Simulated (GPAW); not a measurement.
# X-ray absorption near the Nb L₃ edge of SrNbO₃ with and without a core hole

SrNbO₃, cubic, space group Pm3̄m (No. 221); a = 4.070 Å. Nearest to the absorbing atom are six O at 2.03 Å. The Nb L₃ edge was computed with LDA in GPAW, from dipole transitions into the empty bands. The lines are broadened by a Gaussian of 1.66 eV full width that widens to 3.5 eV at 25 eV.

Both curves are for the same site and scaled to the same mean over the first 20 eV, so a change of the whole doesn't show. Each counts energy from its own Fermi level.

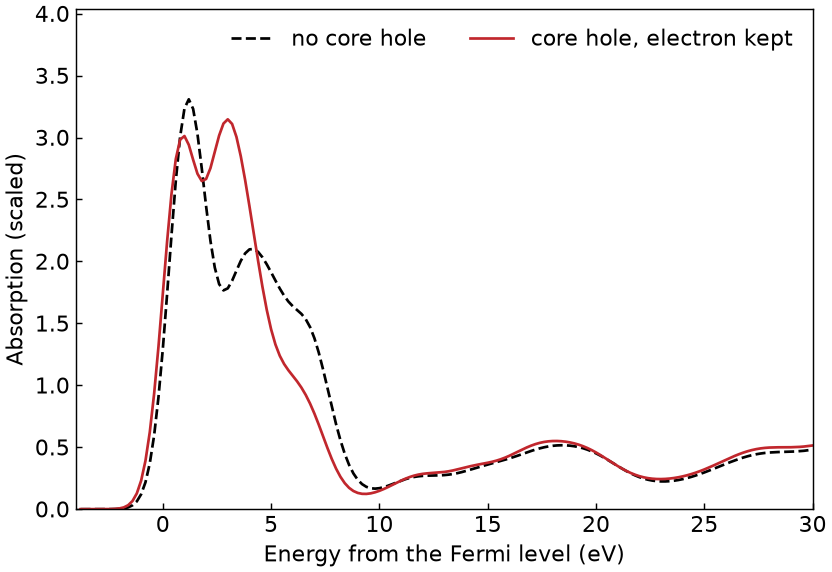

Point by point the curves differ by up to 41 % of the greatest height. The L₂ edge, which follows at higher energy, isn't included. With holes 7.0 Å apart the shape may not be converged with the size of the cell. The cell is a computed one, so distances may differ a little from measured ones.

Wall times of the underlying runs (GPAW, LDA, SrNbO3, cutoff 500 eV), all on 4 MPI ranks of Arm Neoverse V2, shared host:

| run | atoms | k-mesh | spectrum's k-mesh | empty bands | core hole | wall time |
| --- | --- | --- | --- | --- | --- | --- |
| SCF | 5 | 6×6×6 | – | – | – | 7.5 s |
| core-level spectrum | 5 | 8×8×8 | 6×6×6 | 48 | – | 19 s |
| core-level spectrum | 20 | 4×4×4 | 4×4×4 | 183 | XCH | 3.1 min |
